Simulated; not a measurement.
## The substitutional impurity Na_Sr in SrO (Fm-3m) at charge 0

Aim: the structure, spin and electronic states of Na_Sr in SrO (Fm-3m) with charge 0. The model is a cell of 54 host atoms with 1 Sr taken out and 1 Na put in.

Method: plane-wave PAW DFT, r2SCAN; relaxation and single points of a defect supercell.

### Step 1. The starting structure

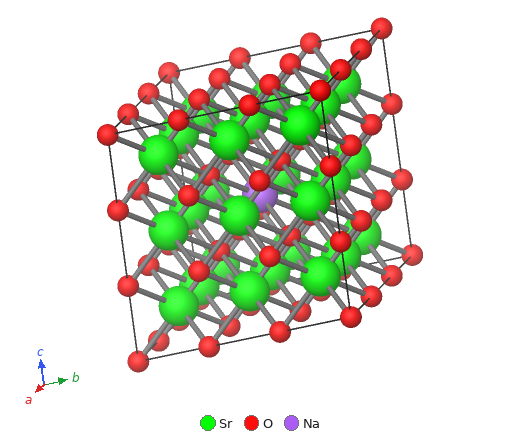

The starting structure, seen slightly off an axis (strontium green, oxygen red, sodium purple). Bonds to atoms that aren't drawn are left out. Some periodic images of atoms are drawn too.

The cell holds 54 atoms: 26 Sr, 27 O and 1 Na. Cell: a = 10.947 Å, b = 10.947 Å, c = 10.947 Å, α = 60.0°, β = 60.0°, γ = 60.0°. It derives from SrO (space group Fm-3m). Nearest the centre at fractional (0.500, 0.500, 0.500): Na27 at 0.00 Å, O30 at 2.58 Å, O36 at 2.58 Å, O52 at 2.58 Å, O48 at 2.58 Å, O46 at 2.58 Å, O34 at 2.58 Å, Sr11 at 3.65 Å.

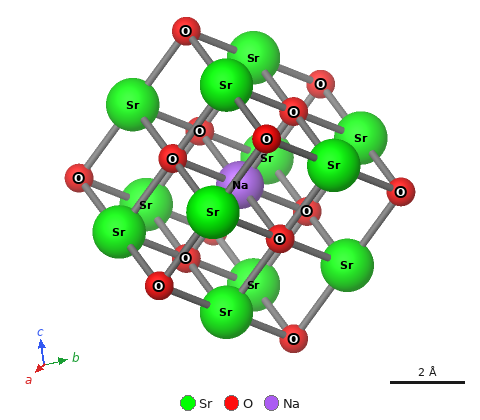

The atoms within 5 Å of the centre.

Structure file:

```xyz
54
Lattice="0.0000 7.7404 7.7404 7.7404 0.0000 7.7404 7.7404 7.7404 0.0000" Properties=species:S:1:pos:R:3 pbc="T T T"
Sr    2.5801    2.5801    2.5801
O     0.0000    0.0000    0.0000
Sr    5.1603    5.1603    2.5801
O     2.5801    2.5801    0.0000
Sr    7.7404    7.7404    2.5801
O     5.1603    5.1603    0.0000
Sr    5.1603    2.5801    5.1603
O     2.5801    0.0000    2.5801
Sr    7.7404    5.1603    5.1603
O     5.1603    2.5801    2.5801
Sr   10.3205    7.7404    5.1603
O     7.7404    5.1603    2.5801
Sr    7.7404    2.5801    7.7404
O     5.1603    0.0000    5.1603
Sr   10.3205    5.1603    7.7404
O     7.7404    2.5801    5.1603
Sr   12.9007    7.7404    7.7404
O    10.3205    5.1603    5.1603
Sr    2.5801    5.1603    5.1603
O     0.0000    2.5801    2.5801
Sr    5.1603    7.7404    5.1603
O     2.5801    5.1603    2.5801
Sr    7.7404   10.3205    5.1603
O     5.1603    7.7404    2.5801
Sr    5.1603    5.1603    7.7404
O     2.5801    2.5801    5.1603
Na    7.7404    7.7404    7.7404
O     5.1603    5.1603    5.1603
Sr   10.3205   10.3205    7.7404
O     7.7404    7.7404    5.1603
Sr    7.7404    5.1603   10.3205
O     5.1603    2.5801    7.7404
Sr   10.3205    7.7404   10.3205
O     7.7404    5.1603    7.7404
Sr   12.9007   10.3205   10.3205
O    10.3205    7.7404    7.7404
Sr    2.5801    7.7404    7.7404
O     0.0000    5.1603    5.1603
Sr    5.1603   10.3205    7.7404
O     2.5801    7.7404    5.1603
Sr    7.7404   12.9007    7.7404
O     5.1603   10.3205    5.1603
Sr    5.1603    7.7404   10.3205
O     2.5801    5.1603    7.7404
Sr    7.7404   10.3205   10.3205
O     5.1603    7.7404    7.7404
Sr   10.3205   12.9007   10.3205
O     7.7404   10.3205    7.7404
Sr    7.7404    7.7404   12.9007
O     5.1603    5.1603   10.3205
Sr   10.3205   10.3205   12.9007
O     7.7404    7.7404   10.3205
Sr   12.9007   12.9007   12.9007
O    10.3205   10.3205   10.3205
```

Screening for the image-charge correction: ε∞ = 3.86, ε0 = 21.43, computed on the host (DFPT, PBEsol, on the r2SCAN cell), and a cell off the functional's own equilibrium shifts the ionic part.

The cell's shortest repeat is 10.9 Å.

The total moment is held at 1 μB.

### Step 2. Relaxing the atoms, r2SCAN

Each atom starts 0.05 Å or so off its site in a random direction: a symmetric start keeps its symmetry, and would miss off-centre moves and Jahn–Teller distortions. Forces are taken at one point at (¼, ¼, ¼). The electron count is odd, so at least one spin is unpaired; this run locks the moment at 1 μB.

Contents of q0_M1.relax/input.yaml:

```yaml
crystal:
  lattice:
    - [0.0, 2.58013597, 2.58013597]
    - [2.58013597, 0.0, 2.58013597]
    - [2.58013597, 2.58013597, 0.0]
  atoms:
    - { symbol: Sr, position: [0.5, 0.5, 0.5] }
    - { symbol: O, position: [0.0, 0.0, 0.0] }
  supercell: [3, 3, 3]
  defects: [{ substitution: { at: 26, symbol: Na } }]
basis:
  ecutwfc: 500
  xc_grid: 2
hamiltonian:
  xc: r2scan
  pseudopotentials: { kind: paw, paw: { folder: soft_1 } }
kpoints:
  mp_grid: { grid: [1, 1, 1], shift: [0.25, 0.25, 0.25] }
magnetization:
  spin_polarized: true
  initial_magnetization: 1
  spin_locking: { lock_magnetization: hard }
scf:
  occupations: { method: fixed }
  max_iter: 60
output:
  forces: true
  charged_corrections: { epsilon: 3.86, static_epsilon: 21.43 }
relax:
  f_tol: 0.02
  max_steps: 80
  random_displacement: { amplitude: 0.05, seed: 5615 }
checkpoint:
  write: "../q0_M1.relax.run"
  compress: false
  write_wavefunctions: true
  write_every: 100000
```

Started as:

```sh
$ dft run input.yaml --threads 4 --pin off --max-ram 15073MiB --backend cpu --events-out ev --progress --plain --runs-dir out
```

Numbers of over 12 decimals in the logs are rounded to 6 here.

The log of the run:

```text
[... repeated set-up lines and file paths are left out, and long positions are rounded to six places ...]
Warning: This run holds its total moment fixed (magnetization.spin_locking.lock_magnetization: hard) and mixes its density by anderson or broyden (scf.mixing.algorithm, typed or taken by auto). [...]
Engine: dft, aarch64-unknown-linux-gnu
Pseudopotentials: kind: paw
Pseudopotential: Sr, paw, valence charge 10, recommended cutoff 500 eV (meta_gga), soft_1/Sr.paw
Pseudopotential: O, paw, valence charge 6, recommended cutoff 500 eV (meta_gga), soft_1/O.paw
Pseudopotential: Na, paw, valence charge 9, recommended cutoff 500 eV (meta_gga), soft_1/Na.paw
Functional definition: r2SCAN
  parameter k0 = 0.174
  parameter k1 = 0.065
  parameter a1 = 4.9479
  exchange = r2scan_x(k0 = k0, k1 = k1, a1 = a1)
  correlation = r2scan_c
Crystal: 54 atoms, lattice volume = 927.516 Å³
Basis set: ecut = 500 eV, 23505 PW (Γ), exchange–correlation on 160×160×160 points (8 copies of the dense FFT grid, shifted against one another)
Bands: 270, of which v1, the nominal top of the filled ones, is band 216 counted from 1 (215 counted from 0)
Symmetry: 1 space group operations
k-points: 1
Non-local potential: Sr, projectors of the file, l = 0: 3, l = 1: 2, l = 2: 2
Non-local potential: O, projectors of the file, l = 0: 2, l = 1: 2, l = 2: 1
Non-local potential: Na, projectors of the file, l = 0: 3, l = 1: 2, l = 2: 1
PAW form: soft (Blöchl's): semilocal exchange-correlation on the pseudo side does not see the compensation charge
PAW frozen core: Sr, regenerated for the run's functional (the file was generated under x = pbe(κ = 0.804, μ = 0.219515), c = pbe(β = 0.066725))
PAW frozen core: O, regenerated for the run's functional (the file was generated under x = pbe(κ = 0.804, μ = 0.219515), c = pbe(β = 0.066725))
PAW frozen core: Na, regenerated for the run's functional (the file was generated under x = pbe(κ = 0.804, μ = 0.219515), c = pbe(β = 0.066725))
PAW one-centre angular grid: Sr, 302 points (default); XC on 160 Gauss nodes
PAW one-centre angular grid: O, 302 points (default); XC on 160 Gauss nodes
PAW one-centre angular grid: Na, 302 points (default); XC on 317 of its mesh's 2451 points in the sphere
Initial density: superposition of atomic densities (chi_scale 0.1, normalization cell, long waves kept (reshape's long-wave potential 0.10 eV rms))
Starting moments: Σ|m| = 1 μB on 54 of 54 sites
Initial wavefunctions: pseudopotential atomic-orbital guess
Functional: x = r2scan, c = r2scan; τ floored in thin density (d = 2e-4 eV/Å³)
SCF iter   1: F=—  HF=-109360.572783 eV  |F-HF|=—  |Δ(HF+E_count)|=         —  Δρ=4.06e-2 (↑3.68e-2 ↓4.06e-2)  dr2=4.52e1  dr2_τ=4.97e-1  dr2_m=3.28e-1  M=1.000 μB ∫|m|=1.096 μB  β_m=1.20  ethr=3.10e-3  ⟨swp⟩=18.0  Hψ=3128  notcnv=0  defer=103
preconditioner: auto → Resta (q_TF=auto, 2.401 Å⁻¹)  ε∞=3.1  [insulator: Δε(μ)=0.144 eV  Ē_g=16.024 eV  n_scr=180 (ndim 8)  ℏωp=23.5 eV  f_vac=0.000  ε∞_Penn≈3.1]
spin=Collinear: Resta preconditioning applied to the charge; magnetization (m = ρ↑ − ρ↓) channel mixes plain (no charge-response kernel on spin).
SCF iter   2: F=—  HF=-109357.432586 eV  |F-HF|=—  |Δ(HF+E_count)|=    3.14e0  Δρ=1.63e-2 (↑1.63e-2 ↓1.63e-2)  dr2=1.02e1  dr2_τ=1.83e-1  dr2_m=8.15e-3  M=1.000 μB ∫|m|=1.176 μB  β_m=1.20  ethr=3.10e-3  ⟨swp⟩=3.0  Hψ=1067  notcnv=0  defer=100  κ⁻¹=1.0e0(r=1)
SCF iter   3: F=—  HF=-109357.935957 eV  |F-HF|=—  |Δ(HF+E_count)|=   5.03e-1  Δρ=1.51e-2 (↑1.03e-2 ↓1.51e-2)  dr2=6.14e0  dr2_τ=6.57e-2  dr2_m=2.65e-1  M=1.000 μB ∫|m|=1.253 μB  β_m=1.20  ethr=2.36e-3  ⟨swp⟩=2.0  Hψ=528  notcnv=0  defer=102  κ⁻¹=1.0e-1(r=2)
SCF iter   4: F=—  HF=-109358.504443 eV  |F-HF|=—  |Δ(HF+E_count)|=   5.68e-1  Δρ=8.80e-3 (↑8.35e-3 ↓8.80e-3)  dr2=3.10e0  dr2_τ=2.78e-2  dr2_m=2.74e-2  M=1.000 μB ∫|m|=1.253 μB  β_m=1.20  ethr=1.42e-3  ⟨swp⟩=2.0  Hψ=701  notcnv=0  defer=103  κ⁻¹=4.4e-2(r=3)
SCF iter   5: F=—  HF=-109359.325112 eV  |F-HF|=—  |Δ(HF+E_count)|=   8.21e-1  Δρ=2.05e-2 (↑4.78e-3 ↓2.05e-2)  dr2=6.18e0  dr2_τ=1.08e-1  dr2_m=7.83e-1  M=1.000 μB ∫|m|=1.451 μB  β_m=1.20  ethr=7.19e-4  ⟨swp⟩=5.5  Hψ=696  notcnv=0  defer=103  κ⁻¹=3.4e-2(r=4)
SCF iter   6: F=—  HF=-109359.287673 eV  |F-HF|=—  |Δ(HF+E_count)|=   3.74e-2  Δρ=1.63e-2 (↑4.64e-3 ↓1.63e-2)  dr2=4.49e0  dr2_τ=6.50e-2  dr2_m=4.58e-1  M=1.000 μB ∫|m|=1.409 μB  β_m=1.20  ethr=7.19e-4  ⟨swp⟩=2.0  Hψ=831  notcnv=0  defer=103  κ⁻¹=4.2e-3(r=5)
SCF iter   7: F=—  HF=-109359.143795 eV  |F-HF|=—  |Δ(HF+E_count)|=   1.44e-1  Δρ=1.13e-2 (↑3.42e-3 ↓1.13e-2)  dr2=1.69e0  dr2_τ=3.07e-2  dr2_m=3.21e-1  M=1.000 μB ∫|m|=1.314 μB  β_m=1.20  ethr=7.19e-4  ⟨swp⟩=5.0  Hψ=876  notcnv=0  defer=104  κ⁻¹=2.4e-3(r=6)
SCF iter   8: F=—  HF=-109359.199115 eV  |F-HF|=—  |Δ(HF+E_count)|=   5.53e-2  Δρ=7.97e-3 (↑2.53e-3 ↓7.97e-3)  dr2=8.34e-1  dr2_τ=1.56e-2  dr2_m=1.57e-1  M=1.000 μB ∫|m|=1.272 μB  β_m=1.20  ethr=3.91e-4  ⟨swp⟩=2.0  Hψ=511  notcnv=0  defer=104  κ⁻¹=2.3e-3(r=7)
SCF iter   9: F=—  HF=-109359.241202 eV  |F-HF|=—  |Δ(HF+E_count)|=   4.21e-2  Δρ=5.64e-3 (↑1.69e-3 ↓5.64e-3)  dr2=4.83e-1  dr2_τ=6.62e-3  dr2_m=6.38e-2  M=1.000 μB ∫|m|=1.254 μB  β_m=1.20  ethr=1.93e-4  ⟨swp⟩=3.0  Hψ=786  notcnv=0  defer=105  κ⁻¹=1.2e-3(r=8)
SCF iter  10: F=—  HF=-109359.237404 eV  |F-HF|=—  |Δ(HF+E_count)|=   3.80e-3  Δρ=4.48e-3 (↑1.42e-3 ↓4.48e-3)  dr2=3.14e-1  dr2_τ=4.39e-3  dr2_m=4.01e-2  M=1.000 μB ∫|m|=1.245 μB  β_m=1.20  ethr=1.12e-4  ⟨swp⟩=3.5  Hψ=515  notcnv=0  defer=105  κ⁻¹=1.3e-3(r=8)
SCF iter  11: F=—  HF=-109359.238067 eV  |F-HF|=—  |Δ(HF+E_count)|=   6.62e-4  Δρ=2.51e-3 (↑9.01e-4 ↓2.51e-3)  dr2=1.07e-1  dr2_τ=1.52e-3  dr2_m=1.18e-2  M=1.000 μB ∫|m|=1.235 μB  β_m=1.20  ethr=7.29e-5  ⟨swp⟩=4.0  Hψ=525  notcnv=0  defer=105  κ⁻¹=2.9e-4(r=8)
SCF iter  12: F=—  HF=-109359.239305 eV  |F-HF|=—  |Δ(HF+E_count)|=   1.24e-3  Δρ=1.18e-3 (↑4.77e-4 ↓1.18e-3)  dr2=2.32e-2  dr2_τ=3.54e-4  dr2_m=2.47e-3  M=1.000 μB ∫|m|=1.232 μB  β_m=1.20  ethr=2.48e-5  ⟨swp⟩=4.0  Hψ=494  notcnv=0  defer=105  κ⁻¹=2.0e-4(r=8)
SCF iter  13: F=—  HF=-109359.240963 eV  |F-HF|=—  |Δ(HF+E_count)|=   1.66e-3  Δρ=8.82e-4 (↑2.41e-4 ↓8.82e-4)  dr2=1.07e-2  dr2_τ=1.51e-4  dr2_m=1.43e-3  M=1.000 μB ∫|m|=1.236 μB  β_m=1.20  ethr=5.38e-6  ⟨swp⟩=5.5  Hψ=646  notcnv=0  defer=105  κ⁻¹=1.1e-4(r=8)
SCF iter  14: F=—  HF=-109359.241079 eV  |F-HF|=—  |Δ(HF+E_count)|=   1.16e-4  Δρ=4.62e-4 (↑2.34e-4 ↓4.62e-4)  dr2=2.64e-3  dr2_τ=4.14e-5  dr2_m=2.87e-4  M=1.000 μB ∫|m|=1.234 μB  β_m=1.20  ethr=2.48e-6  ⟨swp⟩=2.0  Hψ=467  notcnv=0  defer=105  κ⁻¹=9.0e-5(r=8)
[...]
relax step   7: F+E_penalty+E_count = -109359.85594075 eV  Δ(F+E_penalty+E_count) = -2.327e-5 eV  max|allowed force component| = 2.233e-3 eV/Å  Δτ_max = 0.0022 Å  (9 SCF iters, accepted)
SCF iter   1: F=—  HF=-109359.855934 eV  |F-HF|=—  |Δ(HF+E_count)|=         —  Δρ=2.71e-5 (↑1.11e-5 ↓2.71e-5)  dr2=1.44e-5  dr2_τ=1.07e-5  dr2_m=1.12e-6  M=1.000 μB ∫|m|=1.258 μB  β_m=1.20  ethr=2.02e-8  ⟨swp⟩=4.0  Hψ=1167  notcnv=0  defer=96
SCF iter   2: F=—  HF=-109359.855946 eV  |F-HF|=—  |Δ(HF+E_count)|=   1.15e-5  Δρ=1.29e-5 (↑9.36e-6 ↓1.29e-5)  dr2=2.61e-6  dr2_τ=1.11e-7  dr2_m=3.74e-7  M=1.000 μB ∫|m|=1.258 μB  β_m=1.20  ethr=3.34e-9  ⟨swp⟩=2.0  Hψ=1007  notcnv=0  defer=96  κ⁻¹=1.0e0(r=1)
SCF iter   3: F=—  HF=-109359.855946 eV  |F-HF|=—  |Δ(HF+E_count)|=   1.73e-7  Δρ=8.19e-6 (↑5.97e-6 ↓8.19e-6)  dr2=1.36e-6  dr2_τ=2.31e-8  dr2_m=5.27e-8  M=1.000 μB ∫|m|=1.258 μB  β_m=1.20  ethr=6.07e-10  ⟨swp⟩=2.0  Hψ=665  notcnv=0  defer=96  κ⁻¹=3.0e-2(r=2)
SCF iter   4: F=—  HF=-109359.855946 eV  |F-HF|=—  |Δ(HF+E_count)|=   3.50e-8  Δρ=9.32e-6 (↑3.68e-6 ↓9.32e-6)  dr2=1.35e-6  dr2_τ=2.87e-8  dr2_m=1.68e-7  M=1.000 μB ∫|m|=1.258 μB  β_m=1.20  ethr=3.15e-10  ⟨swp⟩=2.0  Hψ=712  notcnv=0  defer=96  κ⁻¹=2.3e-2(r=3)
SCF iter   5: F=—  HF=-109359.855946 eV  |F-HF|=—  |Δ(HF+E_count)|=   4.44e-8  Δρ=4.30e-6 (↑2.88e-6 ↓4.30e-6)  dr2=4.08e-7  dr2_τ=5.93e-9  dr2_m=1.85e-8  M=1.000 μB ∫|m|=1.258 μB  β_m=1.20  ethr=3.14e-10  ⟨swp⟩=1.5  Hψ=447  notcnv=0  defer=96  κ⁻¹=2.4e-3(r=4)
SCF iter   6: F=—  HF=-109359.855946 eV  |F-HF|=—  |Δ(HF+E_count)|=   1.29e-8  Δρ=2.17e-6 (↑1.16e-6 ↓2.17e-6)  dr2=7.55e-8  dr2_τ=1.13e-9  dr2_m=5.89e-9  M=1.000 μB ∫|m|=1.258 μB  β_m=1.20  ethr=2.32e-11  ⟨swp⟩=2.5  Hψ=1848  notcnv=0  κ⁻¹=2.6e-4(r=5)
SCF iter   7: F=—  HF=-109359.855946 eV  |F-HF|=—  |Δ(HF+E_count)|=  6.98e-10  Δρ=1.28e-6 (↑8.88e-7 ↓1.28e-6)  dr2=2.50e-8  dr2_τ=2.87e-10  dr2_m=9.66e-10  M=1.000 μB ∫|m|=1.258 μB  β_m=1.20  ethr=1.75e-11  ⟨swp⟩=3.0  Hψ=1140  notcnv=0  κ⁻¹=2.5e-4(r=6)
SCF iter   8: F=-109359.855946 eV  HF=-109359.855946 eV  |F-HF|=1.31e-10  |Δ(HF+E_count)|=   4.26e-9  Δρ=8.45e-7 (↑5.56e-7 ↓8.45e-7)  dr2=1.02e-8  dr2_τ=9.85e-11  dr2_m=4.07e-10  M=1.000 μB ∫|m|=1.258 μB  ethr=5.81e-12  ⟨swp⟩=3.0  Hψ=1356  notcnv=0
SCF 8 converged in 8 iterations: F = -109359.855946 eV  dr2 = 1.02e-8
relax step   8: F+E_penalty+E_count = -109359.85594581 eV  Δ(F+E_penalty+E_count) = -5.067e-6 eV  max|allowed force component| = 1.058e-3 eV/Å  Δτ_max = 0.0005 Å  (8 SCF iters, accepted)
NSCF: frozen V_eff on 1 k-points
the band table was solved once a step of the walk had ended and its energy, with any forces and stress, was formed, with the checks that follow a solve (2817 applications of the Hamiltonian). They found nothing against the state; [...]
iter 1 solved again at ethr=2.36e-12 eV; its pass at ethr=3.10e-3 eV (dr2=1.02e-8 eV) is discarded
SCF iter   1: F=—  HF=-109359.855946 eV  |F-HF|=—  |Δ(HF+E_count)|=         —  Δρ=8.46e-7 (↑5.56e-7 ↓8.46e-7)  dr2=1.02e-8  dr2_τ=9.91e-11  dr2_m=4.08e-10  M=1.000 μB ∫|m|=1.258 μB  β_m=1.20  ethr=2.36e-12  ⟨swp⟩=2.0  Hψ=1783  notcnv=0
SCF iter   2: F=-109359.855946 eV  HF=-109359.855946 eV  |F-HF|=1.16e-9  |Δ(HF+E_count)|=  8.00e-10  Δρ=6.70e-7 (↑4.67e-7 ↓6.70e-7)  dr2=5.85e-9  dr2_τ=4.76e-11  dr2_m=1.47e-10  M=1.000 μB ∫|m|=1.258 μB  ethr=2.36e-12  ⟨swp⟩=2.5  Hψ=988  notcnv=0
SCF 9 converged in 2 iterations: F = -109359.855946 eV  dr2 = 5.85e-9
NSCF: frozen V_eff on 1 k-points
the band table was solved once a step of the walk had ended and its energy, with any forces and stress, was formed, with the checks that follow a solve (1918 applications of the Hamiltonian). They found nothing against the state; [...]
SCF converged after 2 iterations
Stability not checked: this state was not tested for a lower state beside it, because the mixer in use, unlike msr1, does not test its closes by its own steps (another_mixer; see scf.mixing.algorithm and scf.lower_state_search)
Magnetization: 1.0000 μB (216.0000 up, 215.0000 down)
Absolute magnetization: 1.2562 μB (∫|ρ↑−ρ↓|, with the PAW one-centre terms)
Spin contamination: 0.0024 ħ² per cell (⟨S²⟩ above its minimum at these occupations)
Per-site moments (μB) at R_I (Å): [(-0.000777939, 1.064092), (0.100702, 1.064695), (-0.000804107, 1.063971), [... 51 left out ...]
Free energy (F): -109359.855946 eV
Harris-Foulkes:  -109359.855946 eV  (|F-HF|=1.16e-9)
Internal energy: -109359.855946 eV  (E = F + TS)
E sigma→0 (E₀):  -109359.855946 eV
Fermi energy:    7.196106 (↑ 7.155165, ↓ 7.196106) eV
--- Per-component energies (eV) ---
  E_band       = -2125.474858
  E_kinetic    = 10822.249766
  E_local      = -24866.168292  (includes V_loc(G=0)·N_el)
  E_nonlocal   = 7722.916273
  E_hartree    = 6770.264719
  E_xc         = -6293.987562
  E_vxc        = -7324.017780  (∫ρ·V_xc dr)
  E_paw        = -75244.891692  (= ΣΔE_a)
  E_vpaw       = -2444.211356  (= ΣTr[D̂ρ^β])
  E_aug_tail   = 0.007489  (compensation charges beyond the density's cutoff)
  E_vtau       = 423.219627  (kinetic-family band-sum trace: ∫τ·v_τ [+ j·A + Jᵃ·Aᵃ] dr)
  E_ewald      = -28265.561027
  E_core_change = -4.685619  (= ΣΔE_core)
  E_smearing   = -0.000000  (= −TS)
  E_closure    = 0.000000  (closes the sum)
  Σ components = -109359.855946   (vs F -109359.855946, Δ=0.00e0)
--- Forces (eV/Å), atoms counted from 1 ---
  atom   1  Sr    -0.00031509    -0.00059461     0.00000500
  atom   2  O     -0.00004696    -0.00003865     0.00013896
  [... 6 atoms left out ...]
  atom   9  Sr     0.00007861    -0.00081976     0.00062460
  [... 1 atom left out ...]
  atom  11  Sr     0.00027239    -0.00022804     0.00029391
  [... 3 atoms left out ...]
  atom  15  Sr     0.00009802    -0.00073474     0.00032517
  [... 11 atoms left out ...]
  atom  27  Na     0.00012846    -0.00012042     0.00035978
  [... 2 atoms left out ...]
  atom  30  O     -0.00011338    -0.00030610    -0.00074605
  [... 3 atoms left out ...]
  atom  34  O      0.00021140    -0.00009367    -0.00010132
  [... 1 atom left out ...]
  atom  36  O      0.00012427    -0.00011259     0.00010341
  [... 9 atoms left out ...]
  atom  46  O     -0.00012273    -0.00007937    -0.00018392
  [... 1 atom left out ...]
  atom  48  O     -0.00004589    -0.00004669     0.00009413
  [... 3 atoms left out ...]
  atom  52  O      0.00036210    -0.00001406     0.00051894
  [... 2 atoms left out ...]
  max |Σ_I F_I| component: 1.13e-2 eV/Å
--- Band table (eV) ---
  k-point 0 ↑: bands = ["-44.7600", "-26.0985", "-26.0474", "-26.0203", [... 262 left out ...] "15.3212", "15.3216", "15.3608", "15.3612"]
  k-point 0 ↓: bands = ["-44.7607", "-26.0995", "-26.0484", "-26.0214", [... 262 left out ...] "15.3285", "15.3311", "15.3611", "15.3668"]
--- Relaxed structure (8 steps of the walk, 7 accepted, 0 SCFs on fresh bases) ---
  F+E_penalty+E_count = -109359.85594581 eV   max|allowed force component| = 1.058e-3 eV/Å
  atoms:
    - { symbol: Sr, position: [0.166906, 0.166149, 0.167046] }
    - { symbol: O, position: [0.000172, -0.000510, 0.000306] }
    [... 6 atoms left out ...]
    - { symbol: Sr, position: [0.170355, 0.499531, 0.500142] }
    [... 1 atom left out ...]
    - { symbol: Sr, position: [0.170362, 0.499472, 0.830129] }
    [... 3 atoms left out ...]
    - { symbol: Sr, position: [0.170393, 0.829322, 0.500214] }
    [... 11 atoms left out ...]
    - { symbol: Na, position: [0.500183, 0.499498, 0.500311] }
    [... 2 atoms left out ...]
    - { symbol: O, position: [0.328306, 0.327512, 0.672009] }
    [... 3 atoms left out ...]
    - { symbol: O, position: [0.329172, 0.670442, 0.329287] }
    [... 1 atom left out ...]
    - { symbol: O, position: [0.328453, 0.671483, 0.672193] }
    [... 9 atoms left out ...]
    - { symbol: O, position: [0.671898, 0.327498, 0.328408] }
    [... 1 atom left out ...]
    - { symbol: O, position: [0.671175, 0.328545, 0.671307] }
    [... 3 atoms left out ...]
    - { symbol: O, position: [0.672052, 0.671467, 0.328588] }
    [... 2 atoms left out ...]
```

The job ended after 7.8 min (4 threads of Arm Neoverse V2, shared host; peak memory 3.8 GiB).

[end of part 1 of 2]

[Logs are printed without paths, hosts, clocks, repeated set-up lines and the standing remarks that a program may print on its own settings, such as how far it seeks lower states.]

[Hosts, paths, dates, database ids (printed as entryN), source tags and the programs' standing remarks are cut or masked in the printed files.]

[A defect's name tells the site on which it was built; relaxed atoms can leave that site.]

[For some hosts the program warned that the k-mesh of the response run may be too coarse for force constants and the static dielectric constant; such warnings are not shown here.]
